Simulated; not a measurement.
**SiS (singlet): correlated methods under varied settings at distance Si1–S2 = 4.165 Å**

What do other methods and options give for SiS (singlet) at this geometry, and how long do they take?

Computed with an electronic-structure code, Gaussian basis. Level: the settings change from run to run.

19 further runs of the same task are left out: 2 for a known fault of the program, 14 that didn't finish, 3 set aside as unsound or not needed.

### Step 1. The geometry

The geometry derives from a PBE0/def2-TZVP stationary point (not a proven minimum). One bond is set to the value named and the two fragments are kept rigid.

2 atoms, charge 0, spin multiplicity 1.

Atoms are counted from 1 here; the program's logs count them from 0.

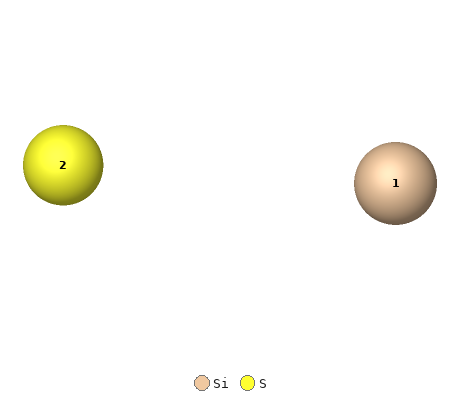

The structure; silicon light orange, sulfur yellow; atoms are numbered from 1 in the order of the file.

### Step 2. BCCD on UHF/cc-pVDZ

in.yaml

```yaml
crystal:
  periodic: [false, false, false]
  atoms:
    - {symbol: Si, position_ang: [0.000000, 0.000000, 0.000000]}
    - {symbol: S, position_ang: [0.000000, 0.000000, 4.165000]}
basis:
  gaussian: {orbitals: cc-pVDZ}
magnetization: {spin_polarized: true, initial_magnetization: 0}
correlation: {method: bccd, electrons: all}
scf: {lower_state_search: full}
```

Started as:

```sh
$ dft run in.yaml --threads 1 --pin off --events-out ev --progress --plain --max-ram 2393MiB
```

Log:

```text
Functional definition: HF
  name "HF"
  cite "Fock, Z. Phys. 61, 126 (1930) doi:10.1007/BF01340294"
  parent pbe
  exchange = exact_x
  correlation = 0
380 factors; integrals over basis functions are off by at most 1.4e-4 eV
mean field evaluation 1: about -18655.8329 eV, gradient 2.5e1 eV
mean field evaluation 2: about -18655.8334 eV, gradient 2.5e1 eV
mean field evaluation 4: about -18595.8698 eV, gradient 7.4e1 eV
mean field evaluation 8: about -18672.7385 eV, gradient 1.9e0 eV
mean field evaluation 16: about -18672.8036 eV, gradient 7.9e-7 eV
mean field evaluation 32: about -18675.6239 eV, gradient 1.2e-1 eV
mean field evaluation 64: about -18675.5648 eV, gradient 1.1e-1 eV
mean field evaluation 96: about -18595.8292 eV, gradient 7.4e1 eV
mean field evaluation 128: about -18676.5013 eV, gradient 9.0e-1 eV
mean field evaluation 160: about -18676.4811 eV, gradient 1.5e0 eV
mean field evaluation 192: about -18676.4316 eV, gradient 8.5e-2 eV
mean field evaluation 224: about -18676.4984 eV, gradient 8.7e-1 eV
mean field evaluation 256: about -18676.5162 eV, gradient 1.2e-1 eV
mean field evaluation 288: about -18676.4239 eV, gradient 3.2e-2 eV
mean field evaluation 320: about -18676.4858 eV, gradient 1.1e-2 eV
mean field evaluation 352: about -18675.5133 eV, gradient 5.8e-1 eV
mean field evaluation 384: about -18675.6351 eV, gradient 7.0e-6 eV
mean field evaluation 416: about -18676.3955 eV, gradient 3.9e-1 eV
mean field evaluation 448: about -18663.1203 eV, gradient 2.1e1 eV
mean field evaluation 480: about -18676.4728 eV, gradient 2.6e-4 eV
mean field evaluation 512: about -18676.3575 eV, gradient 1.4e0 eV
mean field evaluation 544: about -18676.4315 eV, gradient 9.0e-4 eV
mean field evaluation 576: about -18676.3926 eV, gradient 9.9e-4 eV
mean field evaluation 608: about -18675.5333 eV, gradient 7.2e-4 eV
mean field evaluation 640: about -18675.5583 eV, gradient 4.4e-3 eV
mean field evaluation 672: about -18675.6280 eV, gradient 2.9e-1 eV
mean field evaluation 704: about -18675.5551 eV, gradient 1.1e-3 eV
mean field evaluation 736: about -18675.6292 eV, gradient 2.1e-4 eV
mean field evaluation 768: about -18675.5177 eV, gradient 3.4e-4 eV
mean field evaluation 800: about -18672.6720 eV, gradient 2.7e0 eV
mean field evaluation 832: about -18674.2686 eV, gradient 1.3e-2 eV
mean field evaluation 864: about -18673.8813 eV, gradient 5.0e-3 eV
mean field evaluation 896: about -18676.3617 eV, gradient 2.3e0 eV
mean field evaluation 928: about -18676.3926 eV, gradient 1.4e-3 eV
mean field evaluation 960: about -18676.4728 eV, gradient 6.6e-3 eV
mean field evaluation 992: about -18675.5304 eV, gradient 4.9e-1 eV
mean field evaluation 1024: about -18675.5225 eV, gradient 2.1e-2 eV
mean field evaluation 1056: about -18675.5583 eV, gradient 3.1e-3 eV
mean field evaluation 1088: about -18675.5153 eV, gradient 3.1e-3 eV
mean field evaluation 1120: about -18676.4663 eV, gradient 1.4e-1 eV
mean field evaluation 1152: about -18676.4728 eV, gradient 2.4e-2 eV
mean field evaluation 1184: about -18676.4862 eV, gradient 7.0e-3 eV
mean field evaluation 1216: about -18676.4307 eV, gradient 2.2e-1 eV
mean field evaluation 1248: about -18676.3926 eV, gradient 8.7e-4 eV
mean field evaluation 1280: about -18675.6161 eV, gradient 2.9e-3 eV
mean field evaluation 1312: about -18675.5583 eV, gradient 3.1e-3 eV
mean field evaluation 1344: about -18675.6161 eV, gradient 2.1e-2 eV
mean field evaluation 1376: about -18675.5224 eV, gradient 7.8e-2 eV
mean field evaluation 1408: about -18675.5153 eV, gradient 1.7e-2 eV
mean field evaluation 1440: about -18675.5225 eV, gradient 2.0e-3 eV
mean field evaluation 1472: about -18674.2511 eV, gradient 3.2e-4 eV
mean field evaluation 1504: about -18674.1772 eV, gradient 6.0e-3 eV
mean field evaluation 1536: about -18673.0048 eV, gradient 2.0e0 eV
mean field evaluation 1568: about -18672.5186 eV, gradient 5.5e0 eV
mean field evaluation 1600: about -18673.9375 eV, gradient 3.4e-4 eV
mean field evaluation 1632: about -18672.9643 eV, gradient 9.5e-2 eV
mean field evaluation 1664: about -18676.4315 eV, gradient 2.8e-3 eV
mean field evaluation 1696: about -18676.3926 eV, gradient 4.6e-2 eV
mean field evaluation 1728: about -18676.4718 eV, gradient 1.8e-1 eV
mean field evaluation 1760: about -18675.5520 eV, gradient 2.7e-1 eV
mean field evaluation 1792: about -18675.5214 eV, gradient 8.6e-1 eV
mean field evaluation 1824: about -18675.5396 eV, gradient 1.0e0 eV
mean field evaluation 1856: about -18675.5412 eV, gradient 9.8e-1 eV
mean field evaluation 1888: about -18675.4738 eV, gradient 2.1e0 eV
mean field evaluation 1920: about -18673.0059 eV, gradient 2.9e0 eV
mean field evaluation 1952: about -18672.7625 eV, gradient 4.3e0 eV
mean field evaluation 1984: about -18674.2042 eV, gradient 1.2e-3 eV
mean field evaluation 2016: about -18674.1772 eV, gradient 2.0e-3 eV
mean field evaluation 2048: about -18674.1772 eV, gradient 8.5e-4 eV
mean field evaluation 2080: about -18673.8813 eV, gradient 1.2e-3 eV
mean field evaluation 2112: about -18676.4295 eV, gradient 2.2e-1 eV
mean field evaluation 2144: about -18676.5072 eV, gradient 6.5e-1 eV
mean field evaluation 2176: about -18676.4728 eV, gradient 3.3e-3 eV
mean field evaluation 2208: about -18676.4862 eV, gradient 1.7e-2 eV
mean field evaluation 2240: about -18675.6279 eV, gradient 2.8e-1 eV
mean field evaluation 2272: about -18675.6143 eV, gradient 3.2e-1 eV
mean field evaluation 2304: about -18673.4549 eV, gradient 4.0e0 eV
mean field evaluation 2336: about -18675.5225 eV, gradient 9.4e-4 eV
mean field -18676.51701007 eV, -686.3493407223 hartree, gradient 4.0e-6 eV, S^2 2.017160; 58 other end points of the search recorded, 0 dependent functions left out
determinant -18676.51701007 eV, -686.3493407223 hartree, with singles and doubles -18681.34954654 eV, -686.5269331619 hartree
determinant -18676.48617075 eV, -686.3482073979 hartree, with singles and doubles -18681.33052736 eV, -686.5262342198 hartree
determinant -18676.47285081 eV, -686.3477178992 hartree, with singles and doubles -18681.31741510 eV, -686.5257523533 hartree
determinant -18676.43146132 eV, -686.3461968635 hartree, with singles and doubles -18681.26592232 eV, -686.5238600286 hartree
determinant -18676.39261597 eV, -686.3447693233 hartree, with singles and doubles -18681.23278213 eV, -686.5226421488 hartree
determinant -18675.63509178 eV, -686.3169308228 hartree, with singles and doubles -18680.47531151 eV, -686.4948056170 hartree
determinant -18675.62928111 eV, -686.3167172846 hartree, with singles and doubles -18680.45694249 eV, -686.4941305681 hartree
determinant -18675.62922850 eV, -686.3167153511 hartree, with singles and doubles -18680.47253406 eV, -686.4947035476 hartree
determinant -18675.61606791 eV, -686.3162317083 hartree, with singles and doubles -18680.46710704 eV, -686.4945041084 hartree
determinant -18675.55833264 eV, -686.3141099765 hartree, with singles and doubles -18680.41171400 eV, -686.4924684518 hartree
determinant -18675.55512207 eV, -686.3139919903 hartree, with singles and doubles -18680.41041803 eV, -686.4924208256 hartree
determinant -18675.53328001 eV, -686.3131893094 hartree, with singles and doubles -18680.39481881 eV, -686.4918475650 hartree
determinant -18675.52254159 eV, -686.3127946797 hartree, with singles and doubles -18680.38556164 eV, -686.4915073703 hartree
determinant -18675.51769227 eV, -686.3126164703 hartree, with singles and doubles -18680.37793742 eV, -686.4912271851 hartree
determinant -18675.51527106 eV, -686.3125274925 hartree, with singles and doubles -18680.37619651 eV, -686.4911632081 hartree
determinant -18674.32363779 eV, -686.2687357775 hartree, with singles and doubles -18680.58164187 eV, -686.4987131856 hartree
determinant -18674.26864644 eV, -686.2667148828 hartree, with singles and doubles -18679.69658648 eV, -686.4661880002 hartree
determinant -18674.25107649 eV, -686.2660691990 hartree, with singles and doubles -18679.67972389 eV, -686.4655683114 hartree
determinant -18674.20417977 eV, -686.2643457763 hartree, with singles and doubles -18679.65199651 eV, -686.4645493488 hartree
determinant -18674.17722232 eV, -686.2633551084 hartree, with singles and doubles -18679.62848860 eV, -686.4636854489 hartree
determinant -18674.04580058 eV, -686.2585254485 hartree, with singles and doubles -18679.54285446 eV, -686.4605384524 hartree
determinant -18673.93751968 eV, -686.2545461988 hartree, with singles and doubles -18679.41422587 eV, -686.4558114390 hartree
determinant -18673.91657874 eV, -686.2537766336 hartree, with singles and doubles -18679.87079763 eV, -686.4725901419 hartree
determinant -18673.88132923 eV, -686.2524812378 hartree, with singles and doubles -18679.39590870 eV, -686.4551382955 hartree
determinant -18673.75620622 eV, -686.2478830519 hartree, with singles and doubles -18679.29838011 eV, -686.4515541860 hartree
determinant -18673.74662696 eV, -686.2475310207 hartree, with singles and doubles -18679.29455209 eV, -686.4514135087 hartree
determinant -18672.80361638 eV, -686.2128760211 hartree, with singles and doubles -18678.75684872 eV, -686.4316532744 hartree
determinant -18676.51701007 eV, -686.3493407223 hartree, with singles and doubles -18681.34925092 eV, -686.5269222982 hartree
determinant -18676.48617075 eV, -686.3482073979 hartree, with singles and doubles -18681.33045391 eV, -686.5262315205 hartree
determinant -18676.47285081 eV, -686.3477178992 hartree, with singles and doubles -18681.31720526 eV, -686.5257446418 hartree
determinant -18676.43146132 eV, -686.3461968635 hartree, with singles and doubles -18681.26564045 eV, -686.5238496698 hartree
determinant -18676.39261597 eV, -686.3447693233 hartree, with singles and doubles -18681.23248342 eV, -686.5226311715 hartree
reference -18676.51701007 eV, -686.3493407223 hartree; 15, 15 occupied and 21, 21 virtual orbitals, 380 factors
second order -3.83180938 eV of doubles, -0.00000000 eV of singles
cycle   1  -4.82987582 eV  change    2.4e-3 eV  update   1.5e-3
cycle   2  -4.82897164 eV  change    9.0e-4 eV  update   4.3e-4
cycle   3  -4.82878915 eV  change    1.8e-4 eV  update   2.3e-4
cycle   4  -4.82885405 eV  change   -6.5e-5 eV  update   1.2e-4
cycle   5  -4.82888098 eV  change   -2.7e-5 eV  update   6.6e-5
cycle   6  -4.82886792 eV  change    1.3e-5 eV  update   3.7e-5
Total energy: -18681.34587799 eV, -686.5267983453 hartree
```

It took 37 s on 1 thread of Arm Neoverse V1, shared host.

From the report: ⟨S²⟩ of the determinant 2.017 (pure singlet: 0.00); correlation -4.8289 eV; largest double amplitude 0.10. The determinant is far from a pure spin state, so its energy mixes those of several spin states (harmless only where they are near-degenerate, as at dissociation).

### Step 3. BCCD on RHF/cc-pVDZ

in.yaml

```yaml
crystal:
  periodic: [false, false, false]
  atoms:
    - {symbol: Si, position_ang: [0.000000, 0.000000, 0.000000]}
    - {symbol: S, position_ang: [0.000000, 0.000000, 4.165000]}
basis:
  gaussian: {orbitals: cc-pVDZ}
magnetization: {spin_polarized: false}
correlation: {method: bccd, electrons: valence}
scf: {lower_state_search: light}
output: {forces: true}
```

Same command.

Log:

```text
Functional definition: HF
  name "HF"
  cite "Fock, Z. Phys. 61, 126 (1930) doi:10.1007/BF01340294"
  parent pbe
  exchange = exact_x
  correlation = 0
380 factors; integrals over basis functions are off by at most 1.4e-4 eV
mean field evaluation 1: about -18655.8329 eV, gradient 3.5e1 eV
mean field evaluation 2: about -18655.8334 eV, gradient 3.5e1 eV
mean field evaluation 4: about -18595.8698 eV, gradient 1.0e2 eV
mean field evaluation 8: about -18671.1564 eV, gradient 9.1e0 eV
mean field evaluation 16: about -18672.8036 eV, gradient 1.5e-5 eV
mean field evaluation 32: about -18669.1816 eV, gradient 1.3e-1 eV
mean field evaluation 64: about -18670.1588 eV, gradient 1.7e1 eV
mean field evaluation 96: about -18672.3784 eV, gradient 1.4e-1 eV
mean field evaluation 128: about -18672.5531 eV, gradient 2.8e-4 eV
mean field evaluation 160: about -18672.5531 eV, gradient 1.4e-2 eV
mean field evaluation 192: about -18672.4868 eV, gradient 3.7e-1 eV
mean field evaluation 224: about -18672.7993 eV, gradient 4.6e-1 eV
mean field evaluation 256: about -18672.2991 eV, gradient 3.5e-1 eV
mean field evaluation 288: about -18658.9698 eV, gradient 1.1e1 eV
mean field evaluation 320: about -18672.5531 eV, gradient 2.6e-2 eV
mean field evaluation 352: about -18672.5444 eV, gradient 4.6e-1 eV
mean field evaluation 384: about -18672.4772 eV, gradient 1.6e0 eV
mean field evaluation 416: about -18672.2997 eV, gradient 5.5e-3 eV
mean field evaluation 448: about -18656.7546 eV, gradient 6.5e-1 eV
mean field evaluation 480: about -18656.5141 eV, gradient 1.3e0 eV
mean field evaluation 512: about -18656.2795 eV, gradient 1.1e-3 eV
mean field evaluation 544: about -18672.5531 eV, gradient 2.5e-6 eV
mean field evaluation 576: about -18672.3079 eV, gradient 3.5e0 eV
mean field evaluation 608: about -18672.3785 eV, gradient 6.1e-4 eV
mean field evaluation 640: about -18672.5425 eV, gradient 8.8e-1 eV
mean field evaluation 672: about -18672.2984 eV, gradient 8.7e-1 eV
mean field evaluation 704: about -18672.5531 eV, gradient 1.9e-2 eV
mean field evaluation 736: about -18672.4908 eV, gradient 4.6e-2 eV
mean field evaluation 768: about -18672.2997 eV, gradient 3.0e-3 eV
mean field evaluation 800: about -18672.4908 eV, gradient 5.5e-4 eV
mean field evaluation 832: about -18672.4932 eV, gradient 2.0e0 eV
mean field evaluation 864: about -18672.4908 eV, gradient 3.9e-6 eV
mean field -18672.80361638 eV, -686.2128760211 hartree, gradient 5.6e-7 eV, S^2 0.000000; 24 other end points of the search recorded, 0 dependent functions left out; unrestricted orbitals would lower it
mean field evaluation 896: about -18667.7394 eV, gradient 2.1e1 eV
mean field evaluation 928: about -18672.7385 eV, gradient 1.9e0 eV
mean field evaluation 960: about -18675.6280 eV, gradient 1.8e-1 eV
mean field evaluation 992: about -18673.3632 eV, gradient 6.0e0 eV
mean field evaluation 1024: about -18669.1817 eV, gradient 2.9e-3 eV
mean field evaluation 1056: about -18676.3738 eV, gradient 2.4e0 eV
mean field evaluation 1088: about -18675.5350 eV, gradient 1.3e0 eV
mean field evaluation 1120: about -18676.4728 eV, gradient 3.3e-3 eV
mean field evaluation 1152: about -18675.5189 eV, gradient 5.7e-1 eV
mean field evaluation 1184: about -18675.5541 eV, gradient 3.6e-3 eV
mean field evaluation 1216: about -18676.4316 eV, gradient 8.5e-2 eV
mean field evaluation 1248: about -18676.5169 eV, gradient 2.7e-2 eV
mean field evaluation 1280: about -18669.1817 eV, gradient 5.7e-6 eV
mean field evaluation 1312: about -18669.7650 eV, gradient 5.4e-1 eV
mean field evaluation 1344: about -18669.9589 eV, gradient 5.1e-7 eV
determinant -18672.80361638 eV, -686.2128760211 hartree, with singles and doubles -18678.47659108 eV, -686.4213539960 hartree
determinant -18672.55314140 eV, -686.2036712355 hartree, with singles and doubles -18678.30654763 eV, -686.4151050144 hartree
determinant -18672.49080270 eV, -686.2013803304 hartree, with singles and doubles -18678.32173227 eV, -686.4156630397 hartree
determinant -18672.37851840 eV, -686.1972539586 hartree, with singles and doubles -18678.27140213 eV, -686.4138134414 hartree
determinant -18672.29970014 eV, -686.1943574410 hartree, with singles and doubles -18678.22432012 eV, -686.4120832092 hartree
determinant -18669.95888947 eV, -686.1083342353 hartree, with singles and doubles -18678.51976302 eV, -686.4229405357 hartree
determinant -18669.18167681 eV, -686.0797721970 hartree, with singles and doubles -18678.05092718 eV, -686.4057111361 hartree
determinant -18672.80361638 eV, -686.2128760211 hartree, with singles and doubles -18678.51638619 eV, -686.4228164394 hartree
determinant -18672.55314140 eV, -686.2036712355 hartree, with singles and doubles -18678.36441636 eV, -686.4172316513 hartree
determinant -18672.49080270 eV, -686.2013803304 hartree, with singles and doubles -18678.34044434 eV, -686.4163506957 hartree
determinant -18672.37851840 eV, -686.1972539586 hartree, with singles and doubles -18678.29647825 eV, -686.4147349716 hartree
determinant -18672.29970014 eV, -686.1943574410 hartree, with singles and doubles -18678.24284857 eV, -686.4127641171 hartree
determinant -18669.95888947 eV, -686.1083342353 hartree, with singles and doubles -18679.69082499 eV, -686.4659762693 hartree
determinant -18669.18167681 eV, -686.0797721970 hartree, with singles and doubles -18679.53088013 eV, -686.4600984042 hartree
unrestricted determinant -18676.51701007 eV, -686.3493407222 hartree, S^2 2.0172
10 core orbitals not correlated: weight in the atoms' cores, before any rotation towards them, 1.000 or more for the frozen orbitals, at most 0.000 for the correlated occupied ones
reference -18669.95888947 eV, -686.1083342353 hartree; 5, 5 occupied and 21, 21 virtual orbitals, 380 factors
second order -11.51397242 eV of doubles, -0.00000000 eV of singles
cycle   1  -9.76665094 eV  change   -3.5e-2 eV  update   1.6e-1
cycle   2  -9.65060362 eV  change    1.2e-1 eV  update   9.5e-2
cycle   3  -9.81517801 eV  change   -1.6e-1 eV  update   7.2e-2
cycle   4  -9.70831815 eV  change    1.1e-1 eV  update   5.2e-2
cycle   5  -9.76728520 eV  change   -5.9e-2 eV  update   3.9e-2
cycle   6  -9.74978584 eV  change    1.7e-2 eV  update   2.8e-3
cycle   7  -9.74507534 eV  change    4.7e-3 eV  update   1.3e-3
cycle   8  -9.73996393 eV  change    5.1e-3 eV  update   7.6e-4
cycle   9  -9.73751798 eV  change    2.4e-3 eV  update   3.3e-4
cycle  10  -9.73651841 eV  change    1.0e-3 eV  update   1.7e-4
cycle  11  -9.73614645 eV  change    3.7e-4 eV  update   1.0e-4
cycle  12  -9.73539939 eV  change    7.5e-4 eV  update   8.1e-5
cycle  13  -9.73484367 eV  change    5.6e-4 eV  update   4.0e-5
cycle  14  -9.73477973 eV  change    6.4e-5 eV  update   1.2e-5
cycle  15  -9.73476364 eV  change    1.6e-5 eV  update   6.7e-6
cycle  16  -9.73474142 eV  change    2.2e-5 eV  update   3.7e-6
cycle  17  -9.73474810 eV  change   -6.7e-6 eV  update   2.2e-6
cycle  18  -9.73475451 eV  change   -6.4e-6 eV  update   1.2e-6
cycle  19  -9.73475248 eV  change    2.0e-6 eV  update   7.4e-7
cycle  20  -9.73475090 eV  change    1.6e-6 eV  update   3.7e-7
cycle  21  -9.73474968 eV  change    1.2e-6 eV  update   5.9e-7
cycle  22  -9.73474612 eV  change    3.6e-6 eV  update   4.2e-7
cycle  23  -9.73474679 eV  change   -6.7e-7 eV  update   2.4e-7
WARN: the results are in doubt because among natural orbitals full CI differs from the method by +0.370 eV
the calculation of the forces begins
Total energy: -18679.69363626 eV, -686.4660795813 hartree
Atom 0 at     0.000000     0.000000     0.000000 Å, force     0.000000    -0.000000     0.318482 eV/Å
Atom 1 at     0.000000     0.000000     4.165000 Å, force    -0.000000     0.000000    -0.318482 eV/Å
Dipole moment:     0.000000    -0.000000    -0.180364 e Å
In doubt: among natural orbitals full CI differs from the method by +0.370 eV
```

Run time: 7.5 s. Hardware: 1 thread of Arm Neoverse V1, shared host.

From the report: correlation -9.7347 eV; largest double amplitude 0.67. The program marks this result as in doubt; its last lines say why.

### Step 4. MP2 on RHF/cc-pVTZ

in.yaml

```yaml
crystal:
  periodic: [false, false, false]
  atoms:
    - {symbol: Si, position_ang: [0.000000, 0.000000, 0.000000]}
    - {symbol: S, position_ang: [0.000000, 0.000000, 4.165000]}
basis:
  gaussian: {orbitals: cc-pVTZ}
magnetization: {spin_polarized: false}
correlation: {method: mp2, electrons: valence}
accuracy: high
output: {forces: true}
```

Launched as before.

Log:

```text
Functional definition: HF
  name "HF"
  cite "Fock, Z. Phys. 61, 126 (1930) doi:10.1007/BF01340294"
  parent pbe
  exchange = exact_x
  correlation = 0
808 factors; integrals over basis functions are off by at most 2.9e-9 eV
mean field evaluation 1: about -18656.8225 eV, gradient 3.6e1 eV
mean field evaluation 2: about -18656.8233 eV, gradient 3.6e1 eV
mean field evaluation 4: about -18618.1946 eV, gradient 1.0e2 eV
mean field evaluation 8: about -18671.0208 eV, gradient 8.8e0 eV
mean field evaluation 16: about -18673.3301 eV, gradient 7.3e-9 eV
mean field evaluation 32: about -18673.0754 eV, gradient 2.2e-8 eV
mean field evaluation 64: about -18672.9074 eV, gradient 7.7e-9 eV
mean field evaluation 96: about -18672.9628 eV, gradient 8.8e-1 eV
mean field evaluation 128: about -18673.3292 eV, gradient 1.7e-1 eV
mean field evaluation 160: about -18673.0754 eV, gradient 1.5e-2 eV
mean field evaluation 192: about -18673.3276 eV, gradient 4.9e-1 eV
mean field evaluation 224: about -18673.0754 eV, gradient 9.5e-3 eV
mean field evaluation 256: about -18673.2443 eV, gradient 4.4e0 eV
mean field evaluation 288: about -18669.7963 eV, gradient 2.1e-2 eV
mean field evaluation 320: about -18673.1359 eV, gradient 3.9e-1 eV
mean field -18673.33010880 eV, -686.2322242608 hartree, gradient 2.8e-8 eV, S^2 0.000000; 24 other end points of the search recorded, 0 dependent functions left out; unrestricted orbitals would lower it
unrestricted determinant -18676.25926493 eV, -686.3398687628 hartree, S^2 2.0407
10 core orbitals not correlated: weight in the atoms' cores, before any rotation towards them, 1.000 or more for the frozen orbitals, at most 0.000 for the correlated occupied ones
reference -18673.33010880 eV, -686.2322242608 hartree; 5, 5 occupied and 53, 53 virtual orbitals, 808 factors
second order -5.70817833 eV of doubles, -0.00000000 eV of singles
the calculation of the forces begins
mean field evaluation 352: about -18673.3281 eV, gradient 5.7e-2 eV
Total energy: -18679.03828713 eV, -686.4419959452 hartree
Atom 0 at     0.000000     0.000000     0.000000 Å, force    -0.000000    -0.000000     0.833626 eV/Å
Atom 1 at     0.000000     0.000000     4.165000 Å, force     0.000000     0.000000    -0.833626 eV/Å
Dipole moment:    -0.000000     0.000000    -0.936219 e Å
```

Wall time 7 s (1 thread of Arm Neoverse V1, shared host).

(Continued in part 2 of 2.)
